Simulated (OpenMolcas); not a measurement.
## Run report: Cu³⁺, multiconfigurational calculation

Cu³⁺, among 4 point charges of −3 e at 1.78 Å, tetrahedron (Td), whose field is part of the energies. Computed at this level: state-averaged CASSCF, active space 8 electrons in the shell 3d, basis ANO-RCC-VDZP, DKH2 scalar Hamiltonian, spin-orbit coupling by RASSI with atomic mean-field integrals (OpenMolcas).

## The input
```
&GATEWAY
Coord
1

Cu 0.0 0.0 0.0
Basis=ANO-RCC-VDZP
Group=NoSym
NoMove
AngMom=0.0 0.0 0.0
AMFI
XField
4 Angstrom 0
1.027683 1.027683 1.027683 -3.000000
1.027683 -1.027683 -1.027683 -3.000000
-1.027683 1.027683 -1.027683 -3.000000
-1.027683 -1.027683 1.027683 -3.000000
&SEWARD
&RASSCF
FileOrb=start.orb
Symmetry=1
Spin=3
nActEl=8 0 0
Inactive=9
Ras2=5
CIRoot=10 10 1
SDav=10
CIMx=300
Iter=120 100
PrWF=0.3
OrbListing=Nothing
MaxOrb=0
>>> COPY $Project.JobIph JOB001
&RASSCF
FileOrb=start.orb
Symmetry=1
Spin=1
nActEl=8 0 0
Inactive=9
Ras2=5
CIRoot=15 15 1
SDav=15
CIMx=300
Iter=120 100
PrWF=0.3
OrbListing=Nothing
MaxOrb=0
>>> COPY $Project.JobIph JOB002
&RASSI
NrOfJobIphs=2 10 15
1 2 3 4 5 6 7 8 9 10
1 2 3 4 5 6 7 8 9 10 11 12 13 14 15
IphNames
JOB001
JOB002
EJob
SpinOrbit
DIPRint=1.0
SOCoupling=1000.0
Subsets=2
Property=9
'ANGMOM' 1 'ANGMOM' 2 'ANGMOM' 3 'MLTPL  1' 1 'MLTPL  1' 2 'MLTPL  1' 3
'AMFI' 1 'AMFI' 2 'AMFI' 3
SOProperty=3
'ANGMOM' 1 'ANGMOM' 2 'ANGMOM' 3
```

The file start.orb holds starting orbitals from an earlier step. A driver script formed the levels outside the program, from RASSI's spin-orbit matrix and the active-space energies, averaged over the components of each term or state.

Hardware: 1 CPU thread, shared host.

## The program's output (extracts)
```
--- SEWARD ---
Basis set label: CU.ANO-RCC...5S4P2D1F.

      Electronic valence basis set:
      ------------------
      Associated Effective Charge  29.000000 au
      Associated Actual Charge     29.000000 au
      Nuclear Model: Point charge

      Shell  nPrim  nBasis  Cartesian Spherical Contaminant
         s      21       5        X
         p      15       4        X
         d      10       2                 X
         f       6       1                 X
                  Relativistic Douglas-Kroll-Hess integrals:
                    - DKH order of Hamiltonian: 2
                    - DKH order of Properties : 0
                  Atomic mean-field integrals
--- RASSCF ---
Wave function specifications:
      -----------------------------

      Number of closed shell electrons          18
      Number of electrons in active shells       8
      Max number of holes in RAS1 space          0
      Max nr of electrons in RAS3 space          0
      Number of inactive orbitals                9
      Number of active orbitals                  5
      Number of secondary orbitals              20
      Spin quantum number                      1.0
      State symmetry                             1
Orbital specifications:
      -----------------------

      Symmetry species                           1
                                                 a
      Frozen orbitals                            0
      Inactive orbitals                          9
      Active orbitals                            5
      RAS1 orbitals                              0
      RAS2 orbitals                              5
      RAS3 orbitals                              0
      Secondary orbitals                        20
      Deleted orbitals                           0
      Number of basis functions                 34
      Number of CSFs                            10
      Number of root(s) required                10
      Iter CI   SX   CI       RASSCF       Energy    max ROT     max BLB   max BLB  Level Ln srch  Step   QN
          iter iter root      energy       change     param      element    value   shift minimum  type update
 Nr of preliminary CI iterations:   1
      Total energies have been shifted. Add                -1000.00 au
        1   1    7    0  -661.18846271    0.00E+00  -1.47E-01*  10  23 1  7.53E-01*  0.00   0.00    SX    NO
        2   1    7    0  -661.49552121   -3.07E-01* -7.13E-02    9  22 1  4.78E-01*  0.44   0.00    SX    NO
        3   1    7    0  -661.57433188   -7.88E-02* -4.79E-02    8  21 1 -2.27E-01*  0.09   0.00    SX    NO
        4   1    7    0  -661.58933158   -1.50E-02*  3.46E-02    7  20 1  1.70E-01*  0.30   0.00    SX    NO
        5   1    7    0  -661.59993706   -1.06E-02* -1.31E-02    8  21 1 -1.21E-01*  0.14   0.60    LS   YES
        6   1    6    0  -661.60917388   -9.24E-03* -1.78E-03    9  22 1 -1.02E-02*  0.20   1.07    QN   YES
        7   1    6    0  -661.60925234   -7.85E-05* -8.65E-04   11  17 1  1.45E-03*  0.20   1.20    QN   YES
        8   1    5    0  -661.60925742   -5.07E-06*  1.50E-04    9  22 1  2.78E-04*  0.20   1.14    QN   YES
        9   1    4    0  -661.60925759   -1.74E-07*  8.82E-06    7  20 1  6.27E-05   0.20   1.08    QN   YES
       10   1    3    0  -661.60925759   -2.54E-09   1.92E-06   12  25 1  6.56E-06   0.20   1.10    QN   YES
      Convergence after 10 iterations
       11   1    3    0  -661.60925759   -6.37E-11   1.92E-06   14  27 1  1.88E-06   0.20   1.10    QN   YES
      Natural orbitals and occupation numbers for root  1
      sym 1:   1.121660   1.121660   1.878340   1.878340   2.000000
      Natural orbitals and occupation numbers for root  2
      sym 1:   1.881981   1.118019   2.000000   1.118019   1.881981
      Natural orbitals and occupation numbers for root  3
      sym 1:   1.144550   1.855450   1.855450   1.144550   2.000000
::    RASSCF root number  1 Total energy:  -1661.64542988
::    RASSCF root number  2 Total energy:  -1661.64542988
::    RASSCF root number  3 Total energy:  -1661.64542988
::    RASSCF root number  4 Total energy:  -1661.63702621
::    RASSCF root number  5 Total energy:  -1661.63702621
::    RASSCF root number  6 Total energy:  -1661.63702621
::    RASSCF root number  7 Total energy:  -1661.62673011
::    RASSCF root number  8 Total energy:  -1661.53949252
::    RASSCF root number  9 Total energy:  -1661.53949252
::    RASSCF root number 10 Total energy:  -1661.53949252
--- RASSCF ---
Wave function specifications:
      -----------------------------

      Number of closed shell electrons          18
      Number of electrons in active shells       8
      Max number of holes in RAS1 space          0
      Max nr of electrons in RAS3 space          0
      Number of inactive orbitals                9
      Number of active orbitals                  5
      Number of secondary orbitals              20
      Spin quantum number                      0.0
      State symmetry                             1
Orbital specifications:
      -----------------------

      Symmetry species                           1
                                                 a
      Frozen orbitals                            0
      Inactive orbitals                          9
      Active orbitals                            5
      RAS1 orbitals                              0
      RAS2 orbitals                              5
      RAS3 orbitals                              0
      Secondary orbitals                        20
      Deleted orbitals                           0
      Number of basis functions                 34
      Number of CSFs                            15
      Number of root(s) required                15
      Iter CI   SX   CI       RASSCF       Energy    max ROT     max BLB   max BLB  Level Ln srch  Step   QN
          iter iter root      energy       change     param      element    value   shift minimum  type update
 Nr of preliminary CI iterations:   1
      Total energies have been shifted. Add                -1000.00 au
        1   1    6    0  -661.51320196    0.00E+00   3.08E-03   10  23 1 -1.26E-02*  0.20   0.00    SX    NO
        2   1    6    0  -661.51330133   -9.94E-05*  1.68E-03    9  20 1 -1.07E-02*  0.19   0.00    SX    NO
        3   1    6    0  -661.51332492   -2.36E-05*  1.37E-03    9  20 1  6.16E-03*  0.20   0.00    SX    NO
        4   1    6    0  -661.51333746   -1.25E-05* -1.02E-03    9  20 1 -5.01E-03*  0.19   0.00    SX    NO
        5   1    6    0  -661.51334447   -7.02E-06*  4.40E-04    9  20 1  3.72E-03*  0.20   0.57    LS   YES
        6   1    4    0  -661.51335392   -9.45E-06*  1.42E-05    9  20 1 -3.32E-05   0.20   1.00    QN   YES
        7   1    4    0  -661.51335393   -2.71E-09   6.86E-06   10  19 1  9.78E-06   0.20   1.42    QN   YES
      Convergence after  7 iterations
        8   1    4    0  -661.51335393   -2.92E-10   6.86E-06    9  20 1  1.27E-06   0.20   1.42    QN   YES
      Natural orbitals and occupation numbers for root  1
      sym 1:   1.363189   1.366739   1.999978   1.630843   1.639251
      Natural orbitals and occupation numbers for root  2
      sym 1:   1.296512   1.424970   1.950599   1.494575   1.833344
      Natural orbitals and occupation numbers for root  3
      sym 1:   1.416495   1.310865   1.779866   1.517996   1.974778
::    RASSCF root number  1 Total energy:  -1661.55938731
::    RASSCF root number  2 Total energy:  -1661.55938731
::    RASSCF root number  3 Total energy:  -1661.55938731
::    RASSCF root number  4 Total energy:  -1661.55573228
::    RASSCF root number  5 Total energy:  -1661.55573228
::    RASSCF root number  6 Total energy:  -1661.51347051
::    RASSCF root number  7 Total energy:  -1661.51347051
::    RASSCF root number  8 Total energy:  -1661.51347051
::    RASSCF root number  9 Total energy:  -1661.50864530
::    RASSCF root number 10 Total energy:  -1661.50864530
::    RASSCF root number 11 Total energy:  -1661.50864530
::    RASSCF root number 12 Total energy:  -1661.50794847
::    RASSCF root number 13 Total energy:  -1661.50794847
::    RASSCF root number 14 Total energy:  -1661.50703176
::    RASSCF root number 15 Total energy:  -1661.32140628
--- RASSI ---
SPIN-FREE ENERGIES:
  (Shifted by EMIN (a.u.) =      -1661.6454298755)

 SF State       Relative EMIN(au)   Rel lowest level(eV)    D:o, cm**(-1)      L_eff

     1             0.0000000000        0.0000000000              0.0000         3.0
     2             0.0000000000        0.0000000000              0.0000         3.0
     3             0.0000000000        0.0000000000              0.0000         3.0
     4             0.0084036673        0.2286754372           1844.3918         3.0
     5             0.0084036673        0.2286754372           1844.3918         3.0
     6             0.0084036673        0.2286754372           1844.3918         3.0
     7             0.0186997700        0.5088466642           4104.1251         3.0
    11             0.0860425625        2.3413374019          18884.1597         2.0
    12             0.0860425625        2.3413374019          18884.1597         2.0
    13             0.0860425625        2.3413374019          18884.1597         2.0
    14             0.0896975928        2.4407958443          19686.3461         2.1
    15             0.0896975928        2.4407958443          19686.3461         2.1
    10             0.1059373515        2.8827021898          23250.5612         1.0
     8             0.1059373515        2.8827021898          23250.5612         1.0
     9             0.1059373515        2.8827021898          23250.5612         1.0
    16             0.1319593617        3.5907971591          28961.7323         4.0
    17             0.1319593617        3.5907971591          28961.7323         4.0
    18             0.1319593617        3.5907971591          28961.7323         4.0
    19             0.1367845784        3.7220979959          30020.7449         4.0
    20             0.1367845784        3.7220979959          30020.7449         4.0
    21             0.1367845784        3.7220979959          30020.7449         4.0
    22             0.1374814007        3.7410594960          30173.6797         3.9
    23             0.1374814007        3.7410594960          30173.6797         3.9
    24             0.1383981198        3.7660046947          30374.8763         4.0
    25             0.3240235987        8.8171312982          71114.9599         0.0
     Dipole printing threshold changed to   1.00000000E+00

++ Dipole transition strengths (spin-free states):
   -----------------------------------------------
     for osc. strength at least  1.00000000E+00

  ( Max oscillator strength is only    1.8694545445930979E-006 )
--
Eigenvalues of complex Hamiltonian:
   -----------------------------------
  (Shifted by EMIN (a.u.) =      -1661.6454298755)

 SO State       Relative EMIN(au)   Rel lowest level(eV)    D:o, cm**(-1)     J-value

     1            -0.0065447223        0.0000000000              0.0000         3.2
     2            -0.0047602099        0.0485590554            391.6552         3.6
     3            -0.0047602099        0.0485590554            391.6552         2.2
     4            -0.0047602099        0.0485590554            391.6552         3.4
     5            -0.0023662222        0.1137027794            917.0748         3.2
     6            -0.0023662222        0.1137027794            917.0748         3.0
     7             0.0005776654        0.1938100422           1563.1834         3.0
     8             0.0005776654        0.1938100422           1563.1834         2.7
     9             0.0005776654        0.1938100422           1563.1834         2.7
    10             0.0085513822        0.4107859301           3313.2120         2.5
    11             0.0085513822        0.4107859301           3313.2120         2.6
    12             0.0085513822        0.4107859301           3313.2120         2.5
    13             0.0087514539        0.4162301587           3357.1226         2.2
    14             0.0087514539        0.4162301587           3357.1226         2.2
    15             0.0087514539        0.4162301587           3357.1226         2.9
    16             0.0105499048        0.4651684999           3751.8370         2.4
    17             0.0122546147        0.5115560196           4125.9776         2.0
    18             0.0122546147        0.5115560196           4125.9776         1.4
    19             0.0214493682        0.7617580097           6143.9927         2.1
    20             0.0214493682        0.7617580097           6143.9927         1.8
    21             0.0214493682        0.7617580097           6143.9927         2.1
    22             0.0848088919        2.4858584814          20049.8008         1.4
    23             0.0848088919        2.4858584814          20049.8008         1.5
    24             0.0848088919        2.4858584814          20049.8008         1.8
    25             0.0877458791        2.5657779733          20694.3950         1.9
    26             0.0877458791        2.5657779733          20694.3950         1.3
    27             0.1056809310        3.0538155993          24630.6839         1.8
    28             0.1056809310        3.0538155993          24630.6839         1.8
    29             0.1056809310        3.0538155993          24630.6839         1.0
    30             0.1062106151        3.0682290356          24746.9361         2.0
    31             0.1062106151        3.0682290356          24746.9361         1.1
    32             0.1080723582        3.1188896473          25155.5415         0.6
    33             0.1080723582        3.1188896473          25155.5415         0.6
    34             0.1080723582        3.1188896473          25155.5415         1.0
    35             0.1096931372        3.1629932911          25511.2614         0.0
    36             0.1321207117        3.7732786823          30433.5450         3.3
    37             0.1321207117        3.7732786823          30433.5450         3.0
    38             0.1321207117        3.7732786823          30433.5450         3.2
    39             0.1369157576        3.9037585288          31485.9359         3.4
    40             0.1369157576        3.9037585288          31485.9359         3.2
    41             0.1369157576        3.9037585288          31485.9359         2.9
Weights of the five most important spin-orbit-free states for each spin-orbit state.

 SO State  Total energy (au)           Spin-free states, spin, and weights
 -------------------------------------------------------------------------------------------------------
    1        -0.006545       2 1.0  0.3330    3 1.0  0.3330    1 1.0  0.3330   24 0.0  0.0009   10 1.0  0.0000
    2        -0.004760       3 1.0  0.4343    2 1.0  0.4285    5 1.0  0.0520    4 1.0  0.0480    1 1.0  0.0276
    3        -0.004760       1 1.0  0.4278    3 1.0  0.3965    2 1.0  0.0661    6 1.0  0.0479    4 1.0  0.0391
    4        -0.004760       1 1.0  0.4350    2 1.0  0.3959    3 1.0  0.0595    6 1.0  0.0521    5 1.0  0.0350
    5        -0.002366       3 1.0  0.4119    6 1.0  0.1557    5 1.0  0.1504    2 1.0  0.1412    1 1.0  0.0900
    6        -0.002366       1 1.0  0.3387    2 1.0  0.2875    4 1.0  0.1876    5 1.0  0.0866    6 1.0  0.0813
    7         0.000578       3 1.0  0.3429    1 1.0  0.3421    6 1.0  0.1232    4 1.0  0.1052    5 1.0  0.0337
    8         0.000578       3 1.0  0.3551    2 1.0  0.3273    5 1.0  0.1279    4 1.0  0.1183    7 1.0  0.0315
    9         0.000578       2 1.0  0.3577    1 1.0  0.3403    6 1.0  0.1230    5 1.0  0.1005    4 1.0  0.0386
   10         0.008551       6 1.0  0.2616    5 1.0  0.2598    7 1.0  0.1805    2 1.0  0.1363    1 1.0  0.1299
   11         0.008551       6 1.0  0.2617    4 1.0  0.2604    7 1.0  0.1805    1 1.0  0.1346    3 1.0  0.1336
   12         0.008551       5 1.0  0.2624    4 1.0  0.2609    7 1.0  0.1805    3 1.0  0.1325    2 1.0  0.1319
```

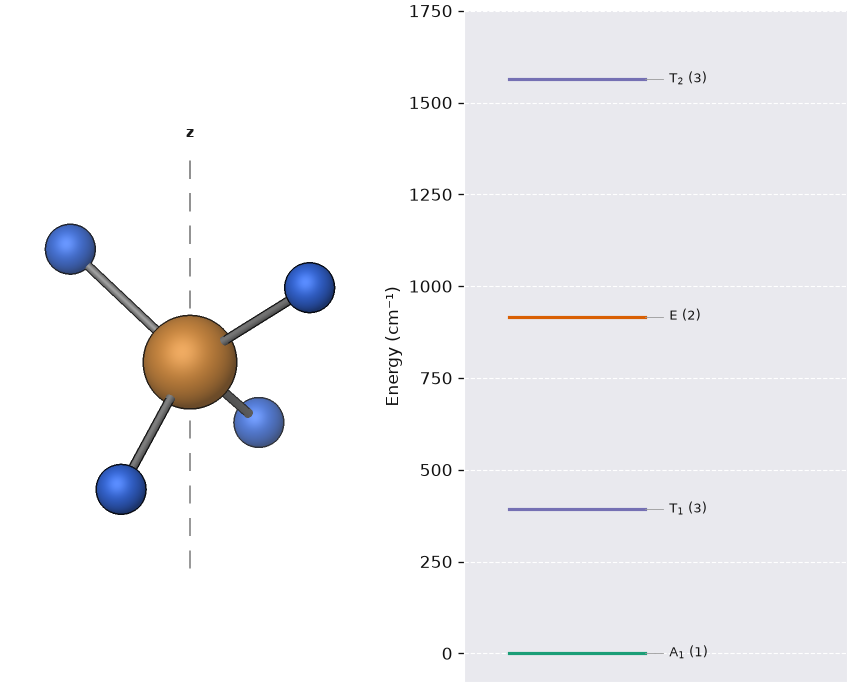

Figure 1. Cu³⁺ (3d⁸) among 4 point charges of −3 e at 1.78 Å, arranged as: tetrahedron (Td), with its levels. Labels give the representation in O, Td, D4 or D3 as the site allows (double group for half-integer spin) where it could be assigned and, in brackets, the degeneracy; spin-free states, where drawn, share the zero of the spin-orbit levels. The ground level is A₁, non-degenerate, 100 % from states of spin multiplicity 3. The next level lies at 392 cm⁻¹ (T₁).

## Results in brief

- outcome: converged
- energy of the lowest spin-free term: −1661.64543 hartree
- energy of the lowest spin-orbit level: −1661.65197 hartree
- largest spread among components of a term: 0.0 cm⁻¹
- wall time: 4.7 s

## Remarks

Without dynamic correlation the splittings between terms come out too large, often by 20 to 50 %. Caveats: point charges lack covalency, field too small at true ligand charges.
